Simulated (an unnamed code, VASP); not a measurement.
# Cross-check of CdSe (Cadmoselite) between VASP and the unnamed code

Wanted: the spread between two codes on one cell, functional and k mesh.

Main program and level: unnamed code; plane waves, with VASP 6.6.1 beside it; band structure at r2SCAN0 and band structure at r2SCANh.

**1. Set-up**

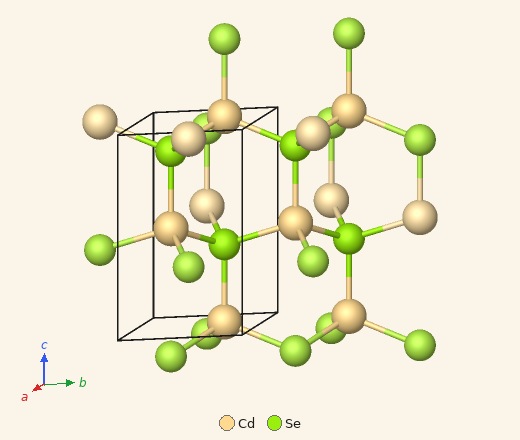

The starting structure, seen slightly off an axis (cadmium orange, selenium green). 1×2×1 cells are drawn. Some periodic images of atoms are drawn too.

Structure file:

```cif
data_structure
_symmetry_space_group_name_H-M 'P6_3mc'
_symmetry_Int_Tables_number 186
_cell_length_a 4.2990
_cell_length_b 4.2990
_cell_length_c 7.0100
_cell_angle_alpha 90.000
_cell_angle_beta 90.000
_cell_angle_gamma 120.000
_cell_volume 112.20
loop_
_atom_site_label
_atom_site_type_symbol
_atom_site_symmetry_multiplicity
_atom_site_Wyckoff_symbol
_atom_site_fract_x
_atom_site_fract_y
_atom_site_fract_z
_atom_site_occupancy
Cd1 Cd 2 b 0.33333 0.66667 0.00000 1
Se1 Se 2 b 0.33333 0.66667 0.37679 1
```

**2. The unnamed code: band structure, r2SCAN0**

The unnamed code runs on its default PAW (the set named soft_2) files.

Levels along a path test the potential and the projectors away from the mesh points.

Contents of input.yaml:

```yaml
crystal:
  lattice:
    - [4.299, 0.0, 0.0]
    - [-2.1495, 3.7230432109, 0.0]
    - [0.0, 0.0, 7.01]
  atoms:
    - { symbol: Cd, position: [0.3333333333, 0.6666666667, 0.0] }
    - { symbol: Cd, position: [0.6666666667, 0.3333333333, 0.5] }
    - { symbol: Se, position: [0.3333333333, 0.6666666667, 0.37679] }
    - { symbol: Se, position: [0.6666666667, 0.3333333333, 0.87679] }
hamiltonian:
  xc: r2scan0
  pseudopotentials: { kind: paw }
kpoints:
  mp_grid: { grid: [4, 4, 2] }
  band_path:
    path:
      - [0.0, 0.0, 0.0]
      - [0.4, 0.0, 0.0]
      - [0.4, 0.2, 0.0]
      - [0.2, 0.2, 0.0]
      - [0.0, 0.0, 0.1]
      - [0.0, 0.0, 0.5]
      - [0.4, 0.0, 0.5]
      - [0.4, 0.2, 0.5]
      - [0.2, 0.2, 0.5]
      - [0.5, 0.0, 0.4]
      - [0.33333, 0.33333, 0.0]
      - [0.33333, 0.33333, 0.5]
    npoints: 1
scf:
  occupations: { method: gaussian, width: 0.02 }
  n_extra_bands: 8
output:
  forces: true
  stress: true
  eigenvalues: true
  write_density: true
  write_potential: true
  elf: true
  volumetric_format: npy
```

Command:

```
$ dft run input.yaml --threads 4 --pin off --max-ram 9216MiB --backend cpu --events-out ev --progress --plain --runs-dir out
```

Numbers of over 12 decimals in the logs are rounded to 6 here.

The program printed:

```text
Warning: output.stress: scf.convergence.dr2_threshold = 1e-7 eV (the SCF's general default) is looser than the 4e-10 eV advised for a printed stress (1e-10 eV for each atom of the cell: 4). What an SCF threshold leaves in a stress goes as its square root, and in the free energy as the threshold itself, and one threshold admits the most on a small cell: [figures from the program's tests cut] Set scf.convergence.dr2_threshold to 4e-10 eV or tighter. The threshold is an SCF's pass mark: one that does not reach it within its budget of iterations ends unconverged, or closes short of it on a stop that the run arms, and scf.convergence.dr2_threshold's page says what that costs each kind of run
Warning: output.stress: scf.exx.energy_threshold = 1e-6 eV is looser than the 4e-8 eV advised for a stress under a hybrid functional (1e-8 eV for each atom of the cell: 4). Every SCF of the exchange loop can meet its threshold on dr2 while the loop round them stops early: no threshold on dr2 bounds what that leaves in the stress. Set scf.exx.energy_threshold to 4e-8 eV or tighter. The threshold is the loop's pass mark: a loop that does not reach it within its budget of cycles ends unconverged, and scf.exx.energy_threshold's page has the law
scf.n_extra_bands = 8 over 36 filled bands (N_el = 72.0): the run solves 44 bands
Engine: dft, x86_64-unknown-linux-gnu
Pseudopotentials: kind: paw
Pseudopotential: Cd, paw, valence charge 20, recommended cutoff 500 eV (meta_gga), Cd.paw
Pseudopotential: Se, paw, valence charge 16, recommended cutoff 500 eV (meta_gga), Se.paw
Functional definition: r2SCAN0
  parameter a = 0.25
  parameter k0 = 0.174
  parameter k1 = 0.065
  parameter a1 = 4.9479
  exchange = (1 - a)*r2scan_x(k0 = k0, k1 = k1, a1 = a1) + a*exact_x
  correlation = r2scan_c
Crystal: 4 atoms, lattice volume = 112.198 Å³
Basis set: ecut = 500 eV, 2851 PW (Γ), exchange–correlation on 128×128×216 points (64 copies of the dense FFT grid, shifted against one another)
Bands: 44, of which v1, the nominal top of the filled ones, is band 36 counted from 1 (35 counted from 0)
Symmetry: 12 space group operations
Space group: P63mc (ITA 186), of the structure as read, at distance tolerance 4.8e-5 Å
k-points: 8 of 32
Non-local potential: Cd, projectors of the file, l = 0: 3, l = 1: 2, l = 2: 2, l = 3: 1
Non-local potential: Se, projectors of the file, l = 0: 2, l = 1: 2, l = 2: 3, l = 3: 1
PAW form: soft (Blöchl's): semilocal exchange-correlation on the pseudo side does not see the compensation charge
PAW frozen core: Cd, regenerated for the run's functional, and the local potential with it (the file was generated under x = pbe(κ = 0.804, μ = 0.219515), c = pbe(β = 0.066725))
PAW frozen core: Se, regenerated for the run's functional, and the local potential with it (the file was generated under x = pbe(κ = 0.804, μ = 0.219515), c = pbe(β = 0.066725))
PAW one-centre angular grid: Cd, 590 points (default); XC on 160 Gauss nodes
PAW one-centre angular grid: Se, 590 points (default); XC on 160 Gauss nodes
Initial density: superposition of atomic densities (neutral atoms: chi_scale 0, normalization atom), corrected by the library's trained network
Initial wavefunctions: pseudopotential atomic-orbital guess
Functional: x = r2scan, c = r2scan; τ floored in thin density (d = 2e-4 eV/Å³), warm-up for x = 0.75 r2scan + 0.25 exact, c = r2scan; τ floored in thin density (d = 2e-4 eV/Å³)
SCF iter   1: F=—  HF=-27495.593329 eV  |F-HF|=—  |Δ(HF+E_count)|=         —  Δρ=5.32e-3  dr2=2.02e-2  dr2_τ=3.25e-2  ethr=1.77e-3  ⟨swp⟩=7.6  Hψ=1442  notcnv=0
preconditioner: auto → none  [insulator: Δε(μ)=1.178 eV  Ē_g=12.843 eV  σ=0.020 eV  W_gap=1.00  n_scr=34 (ndim 8)  ℏωp=21.0 eV  f_vac=0.201  D(μ)=0.00/eV (n_scr^D=0)]
SCF iter   2: F=—  HF=-27495.610598 eV  |F-HF|=—  |Δ(HF+E_count)|=   1.73e-2  Δρ=2.59e-3  dr2=2.89e-3  dr2_τ=8.37e-4  ethr=2.80e-5  ⟨swp⟩=4.6  Hψ=947  notcnv=0  defer=1
SCF iter   3: F=—  HF=-27495.612331 eV  |F-HF|=—  |Δ(HF+E_count)|=   1.73e-3  Δρ=8.54e-4  dr2=4.30e-4  dr2_τ=5.42e-5  ethr=4.01e-6  ⟨swp⟩=3.2  Hψ=718  notcnv=0  defer=1
iter 4 solved again at ethr=8.83e-9 eV; its pass at ethr=5.98e-7 eV (dr2=6.36e-6 eV) is discarded
SCF iter   4: F=-27495.612525 eV  HF=-27495.612528 eV  |F-HF|=2.69e-6  |Δ(HF+E_count)|=   1.97e-4  Δρ=1.01e-4  dr2=7.42e-6  dr2_τ=5.32e-7  ethr=8.83e-9  ⟨swp⟩=4.0  Hψ=1676  notcnv=0
SCF 1 stopped early in 4 iterations: F = -27495.612525 eV  dr2 = 7.42e-6
  greatest PAW one-centre occupation: 1.002 electrons in one spin orbital (limit 2), on the Cd atom at site 1 (counted from 0), in its partial waves of l = 1
Initial density: handed on by an earlier stage of this run
Initial wavefunctions: those handed on with the density
Functional: x = 0.75 r2scan + 0.25 exact, c = r2scan; τ floored in thin density (d = 2e-4 eV/Å³)
Frozen-core exchange: fock
SCF iter   1: F=—  HF=-27493.895053 eV  |F-HF|=—  |Δ(HF+E_count)|=         —  Δρ=3.47e-3  dr2=8.93e-3  dr2_τ=1.66e-3  ethr=1.03e-7  ⟨swp⟩=7.0  Hψ=1759  notcnv=0
preconditioner: auto → none  [insulator: Δε(μ)=2.515 eV  Ē_g=15.259 eV  σ=0.020 eV  W_gap=1.00  n_scr=34 (ndim 8)  ℏωp=21.0 eV  f_vac=0.200  D(μ)=0.00/eV (n_scr^D=0)]
SCF iter   2: F=—  HF=-27493.890912 eV  |F-HF|=—  |Δ(HF+E_count)|=   4.14e-3  Δρ=1.03e-3  dr2=1.69e-3  dr2_τ=1.16e-5  ethr=1.03e-7  ⟨swp⟩=4.0  Hψ=1222  notcnv=0
SCF iter   3: F=—  HF=-27493.901505 eV  |F-HF|=—  |Δ(HF+E_count)|=   1.06e-2  Δρ=7.29e-4  dr2=3.81e-4  dr2_τ=6.73e-6  ethr=1.03e-7  ⟨swp⟩=4.0  Hψ=1273  notcnv=0
SCF iter   4: F=—  HF=-27493.901467 eV  |F-HF|=—  |Δ(HF+E_count)|=   3.83e-5  Δρ=1.37e-4  dr2=5.56e-5  dr2_τ=9.73e-7  ethr=1.03e-7  ⟨swp⟩=4.0  Hψ=1011  notcnv=0
SCF iter   5: F=—  HF=-27493.901732 eV  |F-HF|=—  |Δ(HF+E_count)|=   2.65e-4  Δρ=1.44e-4  dr2=1.97e-5  dr2_τ=1.35e-7  ethr=1.44e-8  ⟨swp⟩=4.1  Hψ=1010  notcnv=0
SCF iter   6: F=-27493.901728 eV  HF=-27493.901728 eV  |F-HF|=4.04e-8  |Δ(HF+E_count)|=   4.09e-6  Δρ=1.89e-5  dr2=1.60e-6  dr2_τ=1.75e-8  ethr=1.44e-8  ⟨swp⟩=3.0  Hψ=852  notcnv=0
SCF 2 stopped early in 6 iterations: F = -27493.901728 eV  dr2 = 1.60e-6
  Residual-converged pass: ⟨swp⟩=3.0  Hψ=829  notcnv=0  max |occ|·‖R‖ = 5.7e-6 eV (tolerance 6.7e-6 eV)  dr2=1.60e-6  dr2_τ=1.76e-8  dr2_onsite=3.63e-8  max |Δocc| = 0.0e0
hybrid outer 1: dexx = +1.246e-2 eV, tail = 5.57e-5 eV
Frozen-core exchange: fock
SCF iter   1: F=—  HF=-27493.902074 eV  |F-HF|=—  |Δ(HF+E_count)|=         —  Δρ=4.35e-5  dr2=8.11e-7  dr2_τ=5.48e-7  ethr=3.87e-7  ⟨swp⟩=4.2  Hψ=781  notcnv=0
preconditioner: auto → none  [insulator: Δε(μ)=2.577 eV  Ē_g=15.228 eV  σ=0.020 eV  W_gap=1.00  n_scr=34 (ndim 8)  ℏωp=21.0 eV  f_vac=0.201  D(μ)=0.00/eV (n_scr^D=0)]
SCF iter   2: F=—  HF=-27493.902075 eV  |F-HF|=—  |Δ(HF+E_count)|=   1.32e-6  Δρ=1.40e-5  dr2=2.32e-7  dr2_τ=1.92e-8  ethr=9.58e-10  ⟨swp⟩=4.0  Hψ=1190  notcnv=0
SCF iter   3: F=—  HF=-27493.902076 eV  |F-HF|=—  |Δ(HF+E_count)|=   6.33e-7  Δρ=6.03e-6  dr2=2.43e-8  dr2_τ=3.31e-9  ethr=1.49e-10  ⟨swp⟩=3.2  Hψ=965  notcnv=0  defer=1
SCF iter   4: F=—  HF=-27493.902076 eV  |F-HF|=—  |Δ(HF+E_count)|=   2.46e-8  Δρ=2.54e-6  dr2=8.70e-9  dr2_τ=5.83e-10  ethr=2.70e-11  ⟨swp⟩=3.4  Hψ=887  notcnv=0  defer=1
SCF iter   5: F=-27493.902076 eV  HF=-27493.902076 eV  |F-HF|=4.37e-10  |Δ(HF+E_count)|=  8.08e-10  Δρ=8.28e-7  dr2=6.11e-10  dr2_τ=5.49e-11  ethr=8.94e-12  ⟨swp⟩=3.0  Hψ=689  notcnv=0
SCF 3 converged in 5 iterations: F = -27493.902076 eV  dr2 = 6.11e-10
  Residual-converged pass: ⟨swp⟩=3.0  Hψ=807  notcnv=0  max |occ|·‖R‖ = 5.2e-7 eV (tolerance 6.3e-7 eV)  dr2=5.96e-10  dr2_τ=5.08e-11  dr2_onsite=2.94e-10  max |Δocc| = 0.0e0
hybrid outer 2: dexx = +1.016e-6 eV, tail = 4.65e-8 eV, Δε = 1.96e-3 eV (about 7.68e-5 eV left of the loop's levels), ΔF = 1.35e-3 eV/Å (tail 7.33e-4)
NSCF: frozen V_eff on 12 k-points
hybrid SCF converged: 2 outer / 11 inner (+4 warm-up), last move |dexx| = 1.02e-6 eV, tail = 4.65e-8 eV
Stability not checked: this state was not tested for a lower state beside it, because the functional holds exact exchange (a hybrid, or Hartree-Fock), whose exchange loop this test does not read (fock_operator; see scf.lower_state_search)
Free energy (F): -27493.902076 eV
Frozen-core exchange: fock
Harris-Foulkes:  -27493.902076 eV  (|F-HF|=4.37e-10)
Internal energy: -27493.902076 eV  (E = F + TS)
E sigma→0 (E₀):  -27493.902076 eV
Fermi energy:    7.683645 eV
--- Per-component energies (eV) ---
  E_band       = -2070.075115
  E_kinetic    = 1251.029857
  E_local      = -12775.741338  (includes V_loc(G=0)·N_el)
  E_nonlocal   = -1122.730819
  E_hartree    = 6084.748748
  E_xc         = -413.220377
  E_vxc        = -536.215918  (∫ρ·V_xc dr)
  E_exx        = -343.599514  (= α·E_x^exact, valence–valence)
  E_paw        = -11837.072651  (= ΣΔE_a)
  E_vpaw       = -399.127586  (= ΣTr[D̂ρ^β])
  E_aug_tail   = -0.000413  (compensation charges beyond the density's cutoff)
  E_vtau       = 30.409810  (kinetic-family band-sum trace: ∫τ·v_τ [+ j·A + Jᵃ·Aᵃ] dr)
  E_ewald      = -8330.869200
  E_core_change = -6.446369  (= ΣΔE_core)
  E_smearing   = -0.000000  (= −TS)
  E_closure    = -0.000001  (closes the sum)
  Σ components = -27493.902076   (vs F -27493.902076, Δ=-3.64e-12)
--- Forces (eV/Å), atoms counted from 1 ---
  atom   1  Cd     0.00000000    -0.00000000     0.04152770
  atom   2  Cd     0.00000000     0.00000000     0.04152770
  atom   3  Se    -0.00000000    -0.00000000    -0.04153817
  atom   4  Se     0.00000000     0.00000000    -0.04153817
  max |Σ_I F_I| component: 2.09e-5 eV/Å
--- Stress (GPa, compression-positive) ---
        1.168110       0.000000      -0.000000
        0.000000       1.168110       0.000000
        0.000000       0.000000       0.701041
  P = ⅓ Tr σ = 1.0124 GPa (10.124 kbar)
--- Band table (eV; the first three rows and the last of 8) ---
  k-point 0: bands = [... 32 lower, 5.5576, 6.3557, 6.3950, 6.3950, 8.9722, 10.5515, 14.3451, 14.3451, ... 4 higher]
  k-point 1: bands = [... 32 lower, 5.9574, 5.9574, 5.9574, 5.9574, 10.7267, 10.7267, 14.2601, 14.2601, ... 4 higher]
  k-point 2: bands = [... 32 lower, 4.1774, 4.8977, 5.8524, 5.9702, 10.9265, 11.8415, 13.5073, 14.3233, ... 4 higher]
  k-point 7: bands = [... 32 lower, 4.1371, 4.1371, 5.0974, 5.0974, 12.1049, 12.1049, 13.9228, 13.9228, ... 4 higher]
```

It took 2.7 min on 4 threads of AMD EPYC 7571, shared host; peak memory 1.7 GiB; 9.9 min of CPU time.

[end of part 1 of 3]

[Lines on the potential files, build, host, timing and source positions are cut from VASP's logs without a mark.]

[Logs are printed without paths, hosts, clocks, repeated set-up lines and the standing remarks that a program may print on its own settings, such as how far it seeks lower states.]

[Hosts, paths, dates, database ids (printed as entryN), source tags and the programs' standing remarks are cut or masked in the printed files.]
